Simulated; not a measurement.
# Geometry relaxation, with input and output: C2H7FSi (part 1 of 2)

The run: geometry relaxation of C2H7FSi, SMILES C=C.[SiH3]F. Method and program: RKS PBE-D4/def2-SVP.

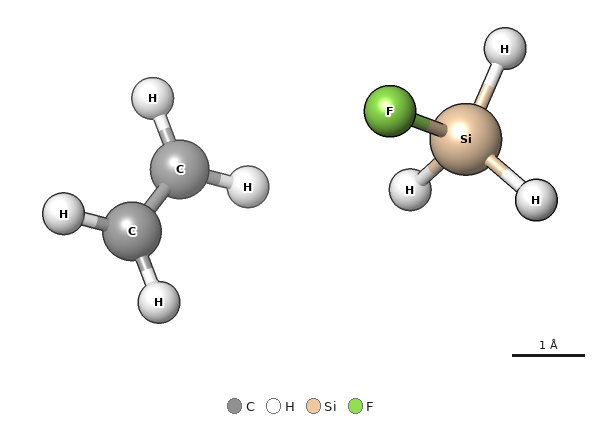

The input geometry (ball-and-stick view, seen at a tilt). Bond lengths as drawn: C–C 1.32 Å, C–H 1.08 Å, F–Si 1.60 Å and H–Si 1.45 to 1.46 Å.

Results in brief:

- outcome: converged
- total energy: −12766.7359 eV
- mean-field energy: −12766.5686 eV
- dispersion energy: −0.1672 eV
- SCF solution under orbital rotations: stable
- largest force (length of the vector) at the end: 0.002 eV/Å
- dipole moment: 1.12 D
- hardware: 4 threads of Arm Neoverse V1, 23 GiB of memory available, shared host
- wall time: 23 s (CPU time 80 s)
- peak memory: 0.13 GiB

Input file:
```yaml
crystal:
  periodic: [false, false, false]
  atoms:
    - {symbol: C, position_ang: [0.579000, 0.266900, -1.816500]}
    - {symbol: C, position_ang: [-0.514400, -0.209100, -2.372300]}
    - {symbol: H, position_ang: [0.939200, 1.261000, -2.024300]}
    - {symbol: H, position_ang: [1.173200, -0.316300, -1.130800]}
    - {symbol: H, position_ang: [-0.878500, -1.201500, -2.162900]}
    - {symbol: H, position_ang: [-1.106100, 0.376400, -3.059400]}
    - {symbol: Si, position_ang: [0.031600, -0.085500, 2.542800]}
    - {symbol: F, position_ang: [-1.193300, 0.806700, 2.015800]}
    - {symbol: H, position_ang: [0.952900, 0.854700, 3.161000]}
    - {symbol: H, position_ang: [0.571700, -0.730900, 1.357700]}
    - {symbol: H, position_ang: [-0.555300, -1.022500, 3.488900]}
basis:
  gaussian: {orbitals: def2-SVP}
hamiltonian: {xc: pbe, dispersion: d4}
relax: {f_tol: 0.03, max_steps: 250}
```

Launched with:
```bash
dft run in.yaml --threads 4 --pin off --events-out ev --progress --plain --max-ram 9574MiB
```

Log:
```
Functional definition: PBE
  name "PBE"
  cite "Perdew, Burke & Ernzerhof, Phys. Rev. Lett. 77, 3865 (1996) doi:10.1103/PhysRevLett.77.3865"
  parent pbe
  parameter kappa = 0.804
  parameter beta = 0.06672455060314922
  exchange = pbe_x(kappa = kappa, mu = beta*pi^2/3)
  correlation = pbe_c(beta = beta)
1066 factors; their error is unknown
mean field evaluation 1: about -12758.8795 eV, gradient 5.5e1 eV
mean field evaluation 2: about -12750.3529 eV, gradient 8.6e1 eV
mean field evaluation 4: about -12766.3307 eV, gradient 4.3e0 eV
mean field evaluation 8: about -12766.3012 eV, gradient 2.0e-1 eV
mean field -12766.30132861 eV, -469.1529205165 hartree, gradient 4.7e-5 eV, S^2 0.000000; 0 other end points of the search recorded, 0 dependent functions left out
the calculation of the forces begins
reference -12766.30136761 eV, -469.1529219499 hartree; 21, 21 occupied and 74, 74 virtual orbitals, 1066 factors
relax step   1: F+E_penalty+E_count = -12766.42660699 eV  Δ(F+E_penalty+E_count) = +0.000e0 eV  max|allowed force component| = 1.104e0 eV/Å  Δτ_max = 0.0000 Å  (24 SCF iters, accepted)
these checks for a lower state are left out or cut short: starts, cluster_reference, orbital_swaps, neighbouring_geometries, increment
1066 factors; their error is unknown
mean field evaluation 16: about -12766.5236 eV, gradient 3.3e0 eV
mean field -12766.48060362 eV, -469.1595087515 hartree, gradient 1.1e-5 eV, S^2 0.000000; 0 other end points of the search recorded, 0 dependent functions left out
[... from here on the field's lines of each further geometry are left out, up to the last ...]
relax step   2: F+E_penalty+E_count = -12766.60790723 eV  Δ(F+E_penalty+E_count) = -1.813e-1 eV  max|allowed force component| = 4.501e-1 eV/Å  Δτ_max = 0.0884 Å  (29 SCF iters, accepted)
relax step   3: F+E_penalty+E_count = -12766.61907571 eV  Δ(F+E_penalty+E_count) = -1.117e-2 eV  max|allowed force component| = 1.713e-1 eV/Å  Δτ_max = 0.0762 Å  (29 SCF iters, accepted)
relax step   4: F+E_penalty+E_count = -12766.62525358 eV  Δ(F+E_penalty+E_count) = -6.178e-3 eV  max|allowed force component| = 4.056e-2 eV/Å  Δτ_max = 0.1198 Å  (27 SCF iters, accepted)
relax step   5: F+E_penalty+E_count = -12766.63036088 eV  Δ(F+E_penalty+E_count) = -5.107e-3 eV  max|allowed force component| = 2.818e-1 eV/Å  Δτ_max = 0.1961 Å  (26 SCF iters, accepted)
relax step   6: F+E_penalty+E_count = -12766.63538517 eV  Δ(F+E_penalty+E_count) = -5.024e-3 eV  max|allowed force component| = 4.305e-1 eV/Å  Δτ_max = 0.1683 Å  (27 SCF iters, accepted)
relax step   7: F+E_penalty+E_count = -12766.64524857 eV  Δ(F+E_penalty+E_count) = -9.863e-3 eV  max|allowed force component| = 5.095e-1 eV/Å  Δτ_max = 0.1948 Å  (28 SCF iters, accepted)
relax step   8: F+E_penalty+E_count = -12766.66097087 eV  Δ(F+E_penalty+E_count) = -1.572e-2 eV  max|allowed force component| = 5.662e-1 eV/Å  Δτ_max = 0.1949 Å  (28 SCF iters, accepted)
relax step   9: F+E_penalty+E_count = -12766.67511790 eV  Δ(F+E_penalty+E_count) = -1.415e-2 eV  max|allowed force component| = 4.558e-1 eV/Å  Δτ_max = 0.1952 Å  (27 SCF iters, accepted)
relax step  10: F+E_penalty+E_count = -12766.68979815 eV  Δ(F+E_penalty+E_count) = -1.468e-2 eV  max|allowed force component| = 3.022e-1 eV/Å  Δτ_max = 0.1480 Å  (28 SCF iters, accepted)
relax step  11: F+E_penalty+E_count = -12766.70397556 eV  Δ(F+E_penalty+E_count) = -1.418e-2 eV  max|allowed force component| = 1.861e-1 eV/Å  Δτ_max = 0.2000 Å  (27 SCF iters, accepted)
relax step  12: F+E_penalty+E_count = -12766.71019132 eV  Δ(F+E_penalty+E_count) = -6.216e-3 eV  max|allowed force component| = 2.917e-1 eV/Å  Δτ_max = 0.1952 Å  (28 SCF iters, accepted)
relax step  13: F+E_penalty+E_count = -12766.71832111 eV  Δ(F+E_penalty+E_count) = -8.130e-3 eV  max|allowed force component| = 1.178e-1 eV/Å  Δτ_max = 0.0862 Å  (30 SCF iters, accepted)
relax step  14: F+E_penalty+E_count = -12766.72645580 eV  Δ(F+E_penalty+E_count) = -8.135e-3 eV  max|allowed force component| = 9.723e-2 eV/Å  Δτ_max = 0.1859 Å  (27 SCF iters, accepted)
relax step  15: F+E_penalty+E_count = -12766.72894445 eV  Δ(F+E_penalty+E_count) = -2.489e-3 eV  max|allowed force component| = 1.926e-1 eV/Å  Δτ_max = 0.1908 Å  (28 SCF iters, accepted)
relax step  16: F+E_penalty+E_count = -12766.73196859 eV  Δ(F+E_penalty+E_count) = -3.024e-3 eV  max|allowed force component| = 1.004e-1 eV/Å  Δτ_max = 0.0472 Å  (29 SCF iters, accepted)
relax step  17: F+E_penalty+E_count = -12766.73380954 eV  Δ(F+E_penalty+E_count) = -1.841e-3 eV  max|allowed force component| = 9.936e-2 eV/Å  Δτ_max = 0.0678 Å  (29 SCF iters, accepted)
relax step  18: F+E_penalty+E_count = -12766.73470535 eV  Δ(F+E_penalty+E_count) = -8.958e-4 eV  max|allowed force component| = 4.556e-2 eV/Å  Δτ_max = 0.0566 Å  (29 SCF iters, accepted)
relax step  19: F+E_penalty+E_count = -12766.73508708 eV  Δ(F+E_penalty+E_count) = -3.817e-4 eV  max|allowed force component| = 7.298e-2 eV/Å  Δτ_max = 0.0520 Å  (29 SCF iters, accepted)
relax step  20: F+E_penalty+E_count = -12766.73523712 eV  Δ(F+E_penalty+E_count) = -1.500e-4 eV  max|allowed force component| = 3.546e-2 eV/Å  Δτ_max = 0.0124 Å  (30 SCF iters, accepted)
relax step  21: F+E_penalty+E_count = -12766.73536693 eV  Δ(F+E_penalty+E_count) = -1.298e-4 eV  max|allowed force component| = 1.822e-2 eV/Å  Δτ_max = 0.0196 Å  (30 SCF iters, accepted)
relax step  22: F+E_penalty+E_count = -12766.73549752 eV  Δ(F+E_penalty+E_count) = -1.306e-4 eV  max|allowed force component| = 3.297e-2 eV/Å  Δτ_max = 0.0324 Å  (30 SCF iters, accepted)
relax step  23: F+E_penalty+E_count = -12766.73558443 eV  Δ(F+E_penalty+E_count) = -8.690e-5 eV  max|allowed force component| = 4.869e-2 eV/Å  Δτ_max = 0.0420 Å  (30 SCF iters, accepted)
relax step  24: F+E_penalty+E_count = -12766.73564968 eV  Δ(F+E_penalty+E_count) = -6.525e-5 eV  max|allowed force component| = 5.243e-2 eV/Å  Δτ_max = 0.0148 Å  (30 SCF iters, accepted)
relax step  25: F+E_penalty+E_count = -12766.73576743 eV  Δ(F+E_penalty+E_count) = -1.178e-4 eV  max|allowed force component| = 3.451e-2 eV/Å  Δτ_max = 0.0075 Å  (30 SCF iters, accepted)
the calculation of the forces begins
reference -12766.56861605 eV, -469.1627431488 hartree; 21, 21 occupied and 74, 74 virtual orbitals, 1066 factors
relax step  26: F+E_penalty+E_count = -12766.73582910 eV  Δ(F+E_penalty+E_count) = -6.167e-5 eV  max|allowed force component| = 1.838e-3 eV/Å  Δτ_max = 0.0066 Å  (31 SCF iters, accepted)
1066 factors; their error is unknown
mean field evaluation 192: about -12766.5686 eV, gradient 1.7e-5 eV
```

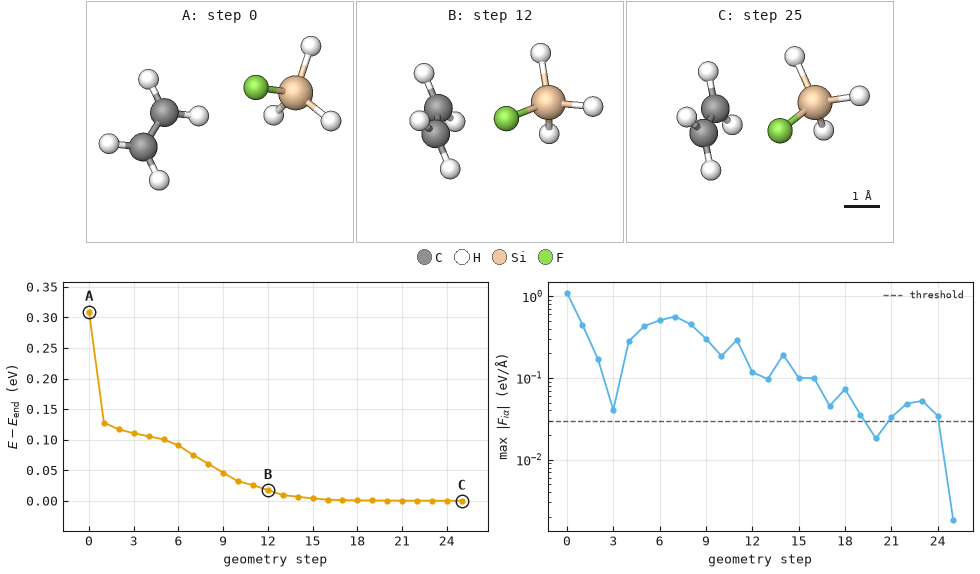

Frames of the relaxation (ball-and-stick view, seen at a tilt) above the curves, on which the letters mark them (the first geometry is step 0 here and step 1 in the log).

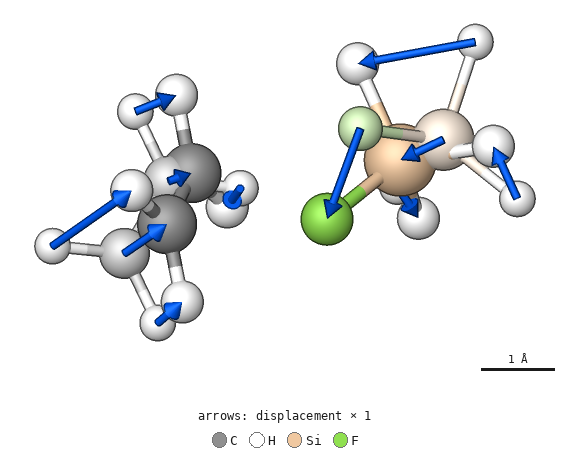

Start (faint) and end (solid) with the displacements as blue arrows, at true length (ball-and-stick view, seen at a tilt). The two geometries are laid on each other by the best rigid fit. The energy falls by 0.309 eV in 25 geometry steps. Largest force component: 1.1 eV/Å at the start, 0.0018 eV/Å at the end. The atom that moves furthest after the best rigid fit is H9 (1.67 Å). By element the largest moves are H 1.67 Å, F 1.36 Å, C 0.81 Å, Si 0.67 Å. Distances before and after: Si7–H11 1.455 → 1.503 Å, Si7–H10 1.454 → 1.500 Å, Si7–F8 1.604 → 1.642 Å, C1–C2 1.316 → 1.342 Å. Among the angles that change: F8–Si7–H9 105.3° → 109.6°, H9–Si7–H11 113.3° → 109.6°, H9–Si7–H10 113.5° → 111.2°. (Atoms are counted from 1 in the order of the input.)

```
mean field -12766.56857957 eV, -469.1627418081 hartree, gradient 1.7e-5 eV, S^2 0.000000; 1 other end points of the search recorded, 0 dependent functions left out
the calculation of the forces begins
reference -12766.56861605 eV, -469.1627431488 hartree; 21, 21 occupied and 74, 74 virtual orbitals, 1066 factors
Total energy: -12766.73586558 eV, -469.1688894558 hartree
Atom 0 at     0.837359     0.262105    -1.542567 Å, force     0.000191    -0.000260    -0.001653 eV/Å
Atom 1 at    -0.488341     0.064517    -1.603146 Å, force    -0.000223     0.000591     0.001838 eV/Å
Atom 2 at     1.269269     1.271995    -1.446825 Å, force     0.000204    -0.000211     0.000657 eV/Å
Atom 3 at     1.551621    -0.576542    -1.588679 Å, force    -0.000048    -0.000485    -0.000119 eV/Å
Atom 4 at    -0.921740    -0.944551    -1.693364 Å, force    -0.000247     0.000279    -0.000274 eV/Å
Atom 5 at    -1.203852     0.900585    -1.550228 Å, force     0.000257     0.000087    -0.000672 eV/Å
Atom 6 at    -0.167569    -0.192647     1.889038 Å, force     0.000522     0.000190     0.000811 eV/Å
Atom 7 at    -1.642378    -0.237736     1.167725 Å, force    -0.000712    -0.000605    -0.000707 eV/Å
Atom 8 at     0.485052     1.129937     1.618130 Å, force    -0.000703     0.000059     0.000021 eV/Å
Atom 9 at     0.673468    -1.326430     1.383099 Å, force     0.000473     0.000348     0.000071 eV/Å
Atom 10 at    -0.392890    -0.351334     3.366818 Å, force     0.000287     0.000006     0.000027 eV/Å
Dipole moment:     0.227549     0.013196     0.044827 e Å
```

Trajectory as extended XYZ (Å, eV, eV/Å), 26 frames, from step=1 to step=26:
```
11
Properties=species:S:1:pos:R:3:forces:R:3 step=1 energy=-12766.42661
C     0.5790    0.2669   -1.8165    0.6220   0.2263   0.3073
C    -0.5144   -0.2091   -2.3723   -0.6324  -0.2041  -0.3161
H     0.9392    1.2610   -2.0243    0.2804   0.8419  -0.1851
H     1.1732   -0.3163   -1.1308    0.4535  -0.4889   0.5580
H    -0.8785   -1.2015   -2.1629   -0.2757  -0.8401   0.1840
H    -1.1061    0.3764   -3.0594   -0.4471   0.4671  -0.5305
Si    0.0316   -0.0855    2.5428   -0.2129   0.1264  -0.0989
F    -1.1933    0.8067    2.0158   -1.1036   0.8079  -0.4703
H     0.9529    0.8547    3.1610    0.7926   0.3433   0.4627
H     0.5717   -0.7309    1.3577    0.5867  -0.5674  -0.5569
H    -0.5553   -1.0225    3.4889   -0.0635  -0.7124   0.6458
11
Properties=species:S:1:pos:R:3:forces:R:3 step=2 energy=-12766.60791
C     0.5924    0.2680   -1.7892    0.0608   0.0470   0.0816
C    -0.5267   -0.2104   -2.3399   -0.0567  -0.0406  -0.0869
H     0.9505    1.2833   -1.9944    0.0588   0.2117  -0.0585
H     1.1982   -0.3279   -1.0967    0.1151  -0.1434   0.1161
H    -0.8840   -1.2269   -2.1387   -0.0649  -0.2018   0.0756
H    -1.1321    0.3875   -3.0314   -0.1116   0.1322  -0.1160
Si   -0.0090   -0.0572    2.4905    0.2243  -0.1685   0.0735
F    -1.2443    0.8461    1.9553   -0.4501   0.3276  -0.1943
H     0.9860    0.8408    3.1408    0.1625   0.1053   0.0958
H     0.6045   -0.7589    1.3292    0.1110  -0.1200  -0.1293
H    -0.5354   -1.0445    3.4745   -0.0491  -0.1493   0.1425
11
Properties=species:S:1:pos:R:3:forces:R:3 step=3 energy=-12766.61908
C     0.6008    0.2711   -1.7652    0.1295  -0.0796  -0.0850
C    -0.5214   -0.2154   -2.3145   -0.1425   0.0914   0.1184
H     0.9491    1.2976   -1.9677   -0.0175   0.0008   0.0155
H     1.2468   -0.3492   -1.1187   -0.0693   0.0524   0.0011
H    -0.8792   -1.2361   -2.0994    0.0495  -0.0201  -0.0522
H    -1.1648    0.4034   -2.9644    0.0523  -0.0386   0.0123
Si   -0.0216   -0.0523    2.4562    0.1713  -0.1279   0.0492
F    -1.2605    0.8567    1.9045   -0.1259   0.0905  -0.0564
H     0.9887    0.8453    3.1119   -0.0164   0.0111  -0.0074
H     0.6101   -0.7768    1.3038   -0.0114   0.0033   0.0057
H    -0.5478   -1.0445    3.4535   -0.0196   0.0167  -0.0012
11
Properties=species:S:1:pos:R:3:forces:R:3 step=4 energy=-12766.62525
C     0.6281    0.2683   -1.7601    0.0282  -0.0182  -0.0143
C    -0.5300   -0.2042   -2.2433   -0.0406   0.0283   0.0319
H     0.9623    1.2995   -1.9615   -0.0041   0.0015   0.0121
H     1.2992   -0.3571   -1.1469   -0.0176   0.0167  -0.0219
H    -0.8668   -1.2343   -2.0416    0.0111  -0.0071  -0.0017
H    -1.2034    0.4222   -2.8525    0.0255  -0.0138   0.0060
Si   -0.0303   -0.0584    2.4124    0.0112  -0.0168  -0.0058
F    -1.2707    0.8387    1.8299   -0.0002   0.0039  -0.0020
H     0.9681    0.8551    3.0629   -0.0052   0.0132  -0.0077
H     0.6116   -0.7995    1.2779    0.0039  -0.0118   0.0026
H    -0.5680   -1.0302    3.4229   -0.0123   0.0043   0.0008
11
Properties=species:S:1:pos:R:3:forces:R:3 step=5 energy=-12766.63036
C     0.6673    0.2724   -1.7507   -0.2545  -0.1204  -0.0469
C    -0.5410   -0.1852   -2.1320    0.2818   0.0919   0.0389
H     0.9747    1.3127   -1.9478    0.0216  -0.0052   0.0016
H     1.3984   -0.3697   -1.2231   -0.1183   0.0730  -0.0745
H    -0.8494   -1.2258   -1.9371   -0.0137   0.0096   0.0082
H    -1.2671    0.4525   -2.6696    0.0860  -0.0394   0.0959
Si   -0.0462   -0.0724    2.3458   -0.1577   0.0915  -0.1005
F    -1.2755    0.7998    1.6881    0.1474  -0.1079   0.0724
H     0.9328    0.8756    2.9765    0.0005  -0.0005  -0.0077
H     0.6213   -0.8663    1.2619    0.0023  -0.0063   0.0239
H    -0.6153   -0.9935    3.3879    0.0046   0.0137  -0.0114
11
Properties=species:S:1:pos:R:3:forces:R:3 step=6 energy=-12766.63538
C     0.6930    0.2775   -1.7407   -0.4305  -0.1490  -0.0559
C    -0.5427   -0.1725   -2.0496    0.3794   0.1856   0.0923
H     0.9847    1.3227   -1.9372    0.0248  -0.0130   0.0127
H     1.4566   -0.3713   -1.2671   -0.1528   0.0796  -0.1228
H    -0.8348   -1.2181   -1.8536   -0.0244   0.0273   0.0052
H    -1.3130    0.4800   -2.5101    0.2074  -0.1185   0.1017
Si   -0.0588   -0.0839    2.2865   -0.1749   0.0934  -0.1329
F    -1.2719    0.7600    1.5602    0.1867  -0.1432   0.1025
H     0.9060    0.8915    2.8985   -0.0060  -0.0080  -0.0175
H     0.6344   -0.9291    1.2558   -0.0177   0.0173   0.0477
H    -0.6534   -0.9569    3.3574    0.0080   0.0284  -0.0330
11
Properties=species:S:1:pos:R:3:forces:R:3 step=7 energy=-12766.64525
C     0.7152    0.2897   -1.7100   -0.4816  -0.2364  -0.0994
C    -0.5481   -0.1488   -1.9212    0.5095   0.2218   0.0049
H     0.9967    1.3359   -1.9181    0.0183  -0.0219   0.0237
H     1.5219   -0.3761   -1.3328   -0.2751   0.1526  -0.0867
H    -0.8242   -1.1994   -1.7261   -0.0335   0.0466   0.0176
H    -1.3496    0.5105   -2.3211    0.2720  -0.1480   0.1792
Si   -0.0740   -0.1001    2.2027   -0.1474   0.0517  -0.1843
F    -1.2634    0.6923    1.3808    0.2112  -0.1709   0.1531
H     0.8700    0.9159    2.7840   -0.0261  -0.0246  -0.0315
H     0.6571   -1.0131    1.2519   -0.0609   0.0711   0.0936
H    -0.7017   -0.9069    3.3099    0.0135   0.0579  -0.0703
```
